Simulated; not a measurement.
# FGeH3S3: one molecule under many settings, part 2 of 2

Gaussian basis; the settings change from run to run. Earlier steps stand in the parts before.

## (7) B3LYP/aug-cc-pVTZ

Options: D3(BJ) dispersion.

Contents of in.yaml:

```yaml
crystal:
  periodic: [false, false, false]
  atoms:
    - {symbol: F, position_ang: [-1.658862, 0.464966, 1.092679]}
    - {symbol: Ge, position_ang: [-0.187778, 0.216447, 0.206349]}
    - {symbol: S, position_ang: [1.494987, 0.205095, 1.619813]}
    - {symbol: S, position_ang: [0.187710, 1.892943, -1.163990]}
    - {symbol: S, position_ang: [-0.632087, -1.697910, -0.791613]}
    - {symbol: H, position_ang: [0.918775, -0.741887, 2.380923]}
    - {symbol: H, position_ang: [-0.638115, 1.385830, -2.095164]}
    - {symbol: H, position_ang: [0.607569, -1.782685, -1.304796]}
basis:
  gaussian: {orbitals: aug-cc-pVTZ}
hamiltonian: {xc: {name: B3LYP}, dispersion: d3bj}
output: {forces: true}
```

Run with:

```bash
> dft run in.yaml --threads 4 --pin off --events-out ev --progress --plain --max-ram 10444MiB
```

What it wrote, cut to the lines that bear on the results:

```text
Functional definition: B3LYP
  name "B3LYP"
  cite "Stephens, Devlin, Chabalowski & Frisch, J. Phys. Chem. 98, 11623 (1994) doi:10.1021/j100096a001"
  cite "Becke, Phys. Rev. A 38, 3098 (1988) doi:10.1103/PhysRevA.38.3098"
  cite "Lee, Yang & Parr, Phys. Rev. B 37, 785 (1988) doi:10.1103/PhysRevB.37.785"
  cite "Vosko, Wilk & Nusair, Can. J. Phys. 58, 1200 (1980) doi:10.1139/p80-159"
[...]
1928 factors; their error is unknown
[...]
mean field -91799.97190728 eV, -3373.5867433369 hartree, gradient 4.0e-5 eV, S^2 0.000000; 0 other end points of the search recorded, 0 dependent functions left out
[...]
reference -91799.97223954 eV, -3373.5867555472 hartree; 46, 46 occupied and 278, 278 virtual orbitals, 1928 factors
Total energy: -91800.48599685 eV, -3373.6056357800 hartree
Atom 0 at    -1.658862     0.464966     1.092679 Å, force    -0.317906     0.065419     0.193294 eV/Å
Atom 1 at    -0.187778     0.216447     0.206349 Å, force     0.083314    -0.013956    -0.046496 eV/Å
Atom 2 at     1.494987     0.205095     1.619813 Å, force     0.244887     0.024527     0.183267 eV/Å
Atom 3 at     0.187710     1.892943    -1.163990 Å, force     0.062634     0.250856    -0.167402 eV/Å
Atom 4 at    -0.632087    -1.697910    -0.791613 Å, force    -0.095197    -0.263424    -0.121465 eV/Å
Atom 5 at     0.918775    -0.741887     2.380923 Å, force     0.004496    -0.042599     0.057408 eV/Å
Atom 6 at    -0.638115     1.385830    -2.095164 Å, force    -0.026912     0.009811    -0.062202 eV/Å
Atom 7 at     0.607569    -1.782685    -1.304796 Å, force     0.044684    -0.030633    -0.036404 eV/Å
Dipole moment:     0.253329    -0.209750    -0.232084 e Å
```

Run time: 15 s. Hardware: 4 threads of Arm Neoverse V1, shared host; peak memory 1.6 GiB.

Largest force 0.378 eV/Å, dipole 1.93 D.

## (8) r2SCAN50/pcseg-2

Set apart from the defaults: density fitting with def2-universal-jkfit.

Edit in.yaml of step 7 so:

```diff
@@ -12,4 +12,4 @@
 basis:
-  gaussian: {orbitals: aug-cc-pVTZ}
-hamiltonian: {xc: {name: B3LYP}, dispersion: d3bj}
+  gaussian: {orbitals: pcseg-2, fitting: {mean_field: def2-universal-jkfit}}
+hamiltonian: {xc: {name: r2SCAN50}}
 output: {forces: true}
```

Launched as before.

What it wrote, cut to the lines that bear on the results:

```text
Functional definition: r2SCAN50
  name "r2SCAN50"
  cite "Bursch, Neugebauer, Ehlert & Grimme, J. Chem. Phys. 156, 134105 (2022) doi:10.1063/5.0086040"
  cite "Furness, Kaplan, Ning, Perdew & Sun, J. Phys. Chem. Lett. 11, 8208 (2020) doi:10.1021/acs.jpclett.0c02405"
  cite "Furness, Kaplan, Ning, Perdew & Sun, J. Phys. Chem. Lett. 11, 9248 (2020) doi:10.1021/acs.jpclett.0c03077"
  parent r2scan
[...]
781 factors; integrals over basis functions are off by at most 1.2e0 eV
[...]
mean field -91790.98200371 eV, -3373.2563704741 hartree, gradient 4.5e-5 eV, S^2 0.000000; 0 other end points of the search recorded, 0 dependent functions left out
[...]
reference -91790.98201131 eV, -3373.2563707535 hartree; 46, 46 occupied and 171, 171 virtual orbitals, 781 factors
Total energy: -91790.98201131 eV, -3373.2563707535 hartree
Atom 0 at    -1.658862     0.464966     1.092679 Å, force     0.737596    -0.109726    -0.435253 eV/Å
Atom 1 at    -0.187778     0.216447     0.206349 Å, force    -0.443535     0.090145     0.277260 eV/Å
Atom 2 at     1.494987     0.205095     1.619813 Å, force    -0.422304    -0.241681    -0.020789 eV/Å
Atom 3 at     0.187710     1.892943    -1.163990 Å, force    -0.283162    -0.396341    -0.021400 eV/Å
Atom 4 at    -0.632087    -1.697910    -0.791613 Å, force     0.376075     0.275517     0.032002 eV/Å
Atom 5 at     0.918775    -0.741887     2.380923 Å, force     0.142239     0.224991    -0.177509 eV/Å
Atom 6 at    -0.638115     1.385830    -2.095164 Å, force     0.194360     0.137045     0.220576 eV/Å
Atom 7 at     0.607569    -1.782685    -1.304796 Å, force    -0.301268     0.020050     0.125114 eV/Å
Dipole moment:     0.274214    -0.245604    -0.261893 e Å
```

Wall time 6 s (4 threads of Arm Neoverse V1, shared host).

Largest force 0.863 eV/Å, dipole 2.17 D.

## (9) B2GP-PLYP/def2-mTZVPP

This run has charge +1, multiplicity 2, a grid of angular degree 23, a point charge of -1.00 e beside it.

Edit in.yaml of step 8 so:

```diff
@@ -12,4 +12,5 @@
 basis:
-  gaussian: {orbitals: pcseg-2, fitting: {mean_field: def2-universal-jkfit}}
-hamiltonian: {xc: {name: r2SCAN50}}
-output: {forces: true}
+  gaussian: {orbitals: def2-mTZVPP, final_grid: {core_spheres: 8, valence_spheres: 7, degree: 23}, point_charges: [{charge: -1.00, position_ang: [5.954, -0.546, 0.183]}]}
+total_charge: 1
+magnetization: {spin_polarized: true, initial_magnetization: 1}
+hamiltonian: {xc: {name: B2GP-PLYP}}
```

Launched as before.

What it wrote, cut to the lines that bear on the results:

```text
Functional definition: B2GP-PLYP
  name "B2GP-PLYP"
  cite "Karton, Tarnopolsky, Lamère, Schatz & Martin, J. Phys. Chem. A 112, 12868 (2008) doi:10.1021/jp801805p"
  cite "Becke, Phys. Rev. A 38, 3098 (1988) doi:10.1103/PhysRevA.38.3098"
  cite "Lee, Yang & Parr, Phys. Rev. B 37, 785 (1988) doi:10.1103/PhysRevB.37.785"
[...]
1417 factors; integrals over basis functions are off by at most 9.9e-4 eV
[...]
mean field -91747.23421743 eV, -3371.6486689816 hartree, gradient 6.9e-6 eV, S^2 0.759071; 2 other end points of the search recorded, 0 dependent functions left out
25 core orbitals not correlated: weight in the atoms' cores, before any rotation towards them, 1.000 or more for the frozen orbitals, at most 0.000 for the correlated occupied ones
reference -91747.23433066 eV, -3371.6486731427 hartree; 21, 20 occupied and 110, 111 virtual orbitals, 1417 factors
second order -26.73980250 eV of doubles, -0.00000000 eV of singles
Total energy: -91756.86065956 eV, -3372.0024342048 hartree
```

Run time: 8 s. Hardware: 4 threads of Arm Neoverse V1, shared host; peak memory 0.56 GiB.

⟨S²⟩ 0.759.

## (10) BHLYP/aug-pcseg-2

Set apart from the defaults: finite nuclei, D3(BJ) dispersion.

Edit in.yaml of step 9 so:

```diff
@@ -12,5 +12,4 @@
 basis:
-  gaussian: {orbitals: def2-mTZVPP, final_grid: {core_spheres: 8, valence_spheres: 7, degree: 23}, point_charges: [{charge: -1.00, position_ang: [5.954, -0.546, 0.183]}]}
-total_charge: 1
-magnetization: {spin_polarized: true, initial_magnetization: 1}
-hamiltonian: {xc: {name: B2GP-PLYP}}
+  gaussian: {orbitals: aug-pcseg-2, nuclear_model: gaussian}
+hamiltonian: {xc: {name: BHLYP}, dispersion: d3bj}
+output: {forces: true}
```

The command is unchanged.

What it wrote, cut to the lines that bear on the results:

```text
Functional definition: BHLYP
  name "BHLYP"
  cite "Becke, J. Chem. Phys. 98, 1372 (1993) doi:10.1063/1.464304"
  cite "Becke, Phys. Rev. A 38, 3098 (1988) doi:10.1103/PhysRevA.38.3098"
  cite "Lee, Yang & Parr, Phys. Rev. B 37, 785 (1988) doi:10.1103/PhysRevB.37.785"
[...]
1969 factors; their error is unknown
[...]
mean field -91795.28872126 eV, -3373.4146394248 hartree, gradient 3.0e-5 eV, S^2 0.000000; 0 other end points of the search recorded, 0 dependent functions left out
[...]
reference -91795.28894887 eV, -3373.4146477895 hartree; 46, 46 occupied and 278, 278 virtual orbitals, 1969 factors
Total energy: -91795.73638292 eV, -3373.4310906875 hartree
Atom 0 at    -1.658862     0.464966     1.092679 Å, force     0.307975    -0.033226    -0.176148 eV/Å
Atom 1 at    -0.187778     0.216447     0.206349 Å, force    -0.246266     0.071017     0.167410 eV/Å
Atom 2 at     1.494987     0.205095     1.619813 Å, force    -0.210702    -0.239616     0.151723 eV/Å
Atom 3 at     0.187710     1.892943    -1.163990 Å, force    -0.238166    -0.182565    -0.188117 eV/Å
Atom 4 at    -0.632087    -1.697910    -0.791613 Å, force     0.313425     0.050914    -0.081430 eV/Å
Atom 5 at     0.918775    -0.741887     2.380923 Å, force     0.163816     0.198249    -0.126238 eV/Å
Atom 6 at    -0.638115     1.385830    -2.095164 Å, force     0.184108     0.156809     0.165202 eV/Å
Atom 7 at     0.607569    -1.782685    -1.304796 Å, force    -0.274189    -0.021583     0.087598 eV/Å
Dipole moment:     0.268012    -0.219467    -0.244711 e Å
```

Wall time 14 s (4 threads of Arm Neoverse V1, shared host); peak memory 1.6 GiB.

Largest force 0.356 eV/Å, dipole 2.04 D.

## (11) The runs in one table

| level | charge | multiplicity | geometry | functions | energy (eV) | time |
| --- | --- | --- | --- | --- | --- | --- |
| HF/def2-TZVPP | 0 | 1 | relaxed | 247 | -91685.015 | 14 s |
| PBE0/def2-TZVPP | 0 | 1 | shaken | 247 | -91774.538 | 6 s |
| PBE0-DH/aug-pcseg-2 | 1 | 2 | shaken | 324 | -91759.707 | 1.9 min |
| SVWN5/aug-cc-pVTZ | 0 | 1 | relaxed | 324 | -91583.124 | 3.2 s |
| SVWN5/cc-pVDZ | 1 | 2 | shaken | 110 | -91568.620 | 3.3 s |
| B3LYP/aug-cc-pVTZ | 0 | 1 | relaxed | 324 | -91800.486 | 15 s |
| r2SCAN50/pcseg-2 | 0 | 1 | relaxed | 217 | -91790.982 | 6 s |
| B2GP-PLYP/def2-mTZVPP | 1 | 2 | relaxed, point charge | 156 | -91756.861 | 8 s |
| BHLYP/aug-pcseg-2 | 0 | 1 | relaxed | 324 | -91795.736 | 14 s |

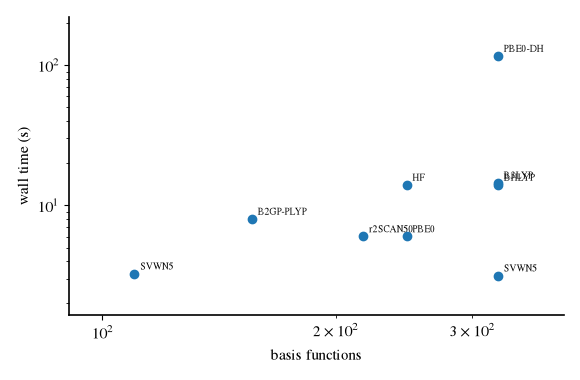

Wall time against the number of basis functions (shared host).

## (12) Outcome

What follows sums up all 2 parts.

| quantity | value |
| --- | --- |
| runs | 9 |
| quickest | SVWN5/aug-cc-pVTZ, 3.2 s |
| slowest | PBE0-DH/aug-pcseg-2, 1.9 min |
| spread of total energies, same state and geometry | 217.4 eV |
| dipole, same state and geometry | 1.93 to 2.17 D |

In words: Run time spans a factor of 37, from SVWN5/aug-cc-pVTZ to PBE0-DH/aug-pcseg-2. The jobs differ in tasks and options as well as level. Total energies at one charge and spin differ by 217 eV between levels, so only differences within one level mean anything. At the PBE0-D4/def2-TZVP geometry and in the same state, runs without warnings or point charges leave forces up to 0.86 eV/Å (r2SCAN50/pcseg-2), against 5.6 eV/Å where the atoms were moved. At that geometry and state the dipole changes by 13 % between the lowest and highest value.
